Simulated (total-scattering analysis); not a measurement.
# Aqueous KI at different concentrations

The plot shows three simulated samples of aqueous KI at 300 K that differ in molality. The method: classical molecular dynamics, Joung-Cheatham ions (J. Phys. Chem. B 112, 9020 (2008)); SPC/E water (Berendsen, Grigera and Straatsma, J. Phys. Chem. 91, 6269 (1987)). Each curve is an average over some 12 ps.

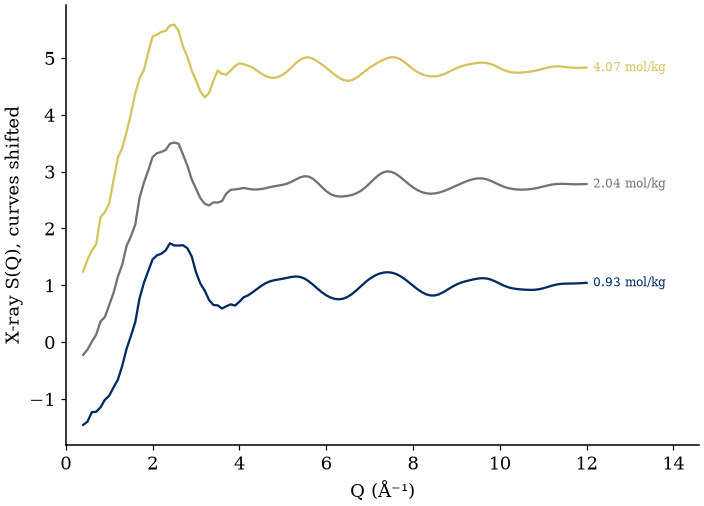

| molality (mol/kg) | density (g/cm³) | highest peak of S(Q) (Å⁻¹) | S there |
| --- | --- | --- | --- |
| 0.93 | 1.10 | 2.42 | 1.74 |
| 2.04 | 1.21 | 2.54 | 1.77 |
| 4.07 | 1.38 | 2.46 | 1.78 |

The density rises by 25 % from 0.93 mol/kg to 4.07 mol/kg. S(Q) may fall below zero in this (Faber–Ziman) form, because a smooth part from the difference between the atoms, ⟨f²⟩ − ⟨f⟩², is taken off first.

Measured cost of this study's runs, whether or not they are used above (LAMMPS, dynamics of 21800 steps in all), all on 1 thread of Arm Neoverse V2, shared host:

| formula | atoms | wall time |
| --- | --- | --- |
| KH120IO60 | 910 | 70 s |
| K11H600I11O300 | 922 | 69 s |
| K11H300I11O150 | 944 | 64 s |
